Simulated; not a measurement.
# CsLiMoO₄: the dielectric function

CsLiMoO₄ in the cubic space group F4̄3m; a = 8.403 Å. The run used PBEsol, from independent transitions between the bands, on a mesh of 6 × 6 × 6 k-points with the bands interpolated in between, with Gaussian lines of 0.17 eV full width.

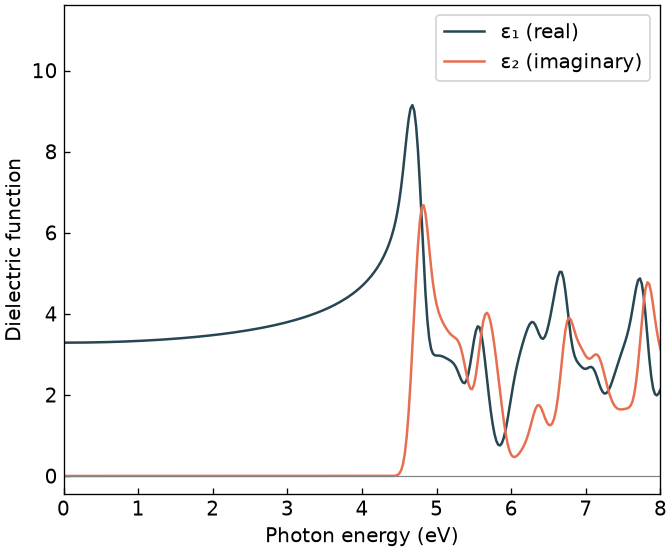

With the ions held still, the dielectric constant at zero frequency is 3.29; its root, 1.81, is the refractive index between the lattice vibrations and the gap. ε₂ is largest at 4.8 eV, where it reaches 6.68, with further clear peaks at 5.7, 6.8 and 7.8 eV. Nowhere in the plot does ε₁ fall below zero. The smallest vertical gap is 4.65 eV; what little ε₂ shows below it comes from the line width.

The attraction between electron and hole is left out; with a gap this wide it binds excitons that shape the first part of a measured spectrum. Local fields are left out too. Since PBEsol tends to underestimate gaps, a measured spectrum probably starts at higher energy, and what the run absorbs below the true gap is an error of the functional. Whether CsLiMoO₄ takes this structure at room conditions isn't tested here.

Values given without a source come from calculations.

Run time: 11 s on 4 threads of Intel Xeon 6975P-C (Granite Rapids), shared host (SCF, optical response and bands, PBEsol, CsLiMoO4, 7 atoms, k-mesh 5×5×5, cutoff 420 eV, dense mesh 6×6×6).
